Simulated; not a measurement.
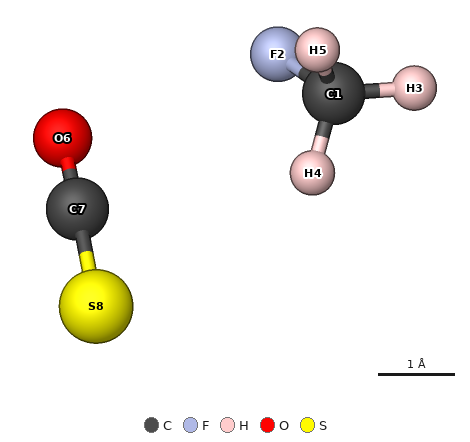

Fig. 1: The structure (ball-and-stick view, seen at a tilt; atoms are numbered from 1 in the order of the input). Bond lengths as drawn: C–F 1.38 Å, C–H 1.09 Å, C–O 1.15 Å and C–S 1.56 Å.

**Run report: C$_{2}$H$_{3}$FOS, single-point calculation**

System: C$_{2}$H$_{3}$FOS, SMILES CF.O=C=S.
Method: RKS PBE-D4/def2-TZVPPD.

The geometry: rigid move from PBE0-D4/def2-TZVP.

The input
```yaml
crystal:
  periodic: [false, false, false]
  atoms:
    - {symbol: C, position_ang: [-0.029856, 0.060050, -1.488929]}
    - {symbol: F, position_ang: [0.291684, 0.906490, -0.449738]}
    - {symbol: H, position_ang: [-0.840115, 0.504591, -2.070606]}
    - {symbol: H, position_ang: [-0.348332, -0.899898, -1.077145]}
    - {symbol: H, position_ang: [0.850873, -0.077563, -2.119686]}
    - {symbol: O, position_ang: [0.439854, 0.959034, 3.585877]}
    - {symbol: C, position_ang: [0.077979, -0.097524, 3.310367]}
    - {symbol: S, position_ang: [-0.414185, -1.537027, 2.964145]}
basis:
  gaussian: {orbitals: "def2-TZVPPD.json"}
hamiltonian: {xc: pbe, dispersion: d4}
```

Run on 4 threads of Arm Neoverse V1, 23 GiB of memory available, shared host.

Run as:
```bash
dft run in.yaml --threads 4 --pin off --events-out ev --progress --plain --max-ram 9574MiB
```

Log
```
Functional definition: PBE
  name "PBE"
  cite "Perdew, Burke & Ernzerhof, Phys. Rev. Lett. 77, 3865 (1996) doi:10.1103/PhysRevLett.77.3865"
  parent pbe
  parameter kappa = 0.804
  parameter beta = 0.06672455060314922
  exchange = pbe_x(kappa = kappa, mu = beta*pi^2/3)
  correlation = pbe_c(beta = beta)
1224 factors; their error is unknown
mean field evaluation 1: about -17702.7839 eV, gradient 7.3e1 eV
mean field evaluation 2: about -17645.3754 eV, gradient 1.7e2 eV
mean field evaluation 4: about -17713.0030 eV, gradient 2.1e1 eV
mean field evaluation 8: about -17713.7755 eV, gradient 1.7e-1 eV
mean field evaluation 16: about -17713.7483 eV, gradient 4.5e-4 eV
mean field -17713.74830482 eV, -650.9682433924 hartree, gradient 8.0e-5 eV, S^2 0.000000; 0 other end points of the search recorded, 0 dependent functions left out
reference -17713.74837485 eV, -650.9682459660 hartree; 24, 24 occupied and 232, 232 virtual orbitals, 1224 factors
Total energy: -17713.84174710 eV, -650.9716773327 hartree
```

Key numbers

- outcome: converged
- total energy: −17713.8417 eV
- mean-field energy: −17713.7484 eV
- dispersion energy: −0.0934 eV
- SCF solution under orbital rotations: stable
- wall time: 1.8 s (CPU time 6.5 s)
- peak memory: 0.49 GiB
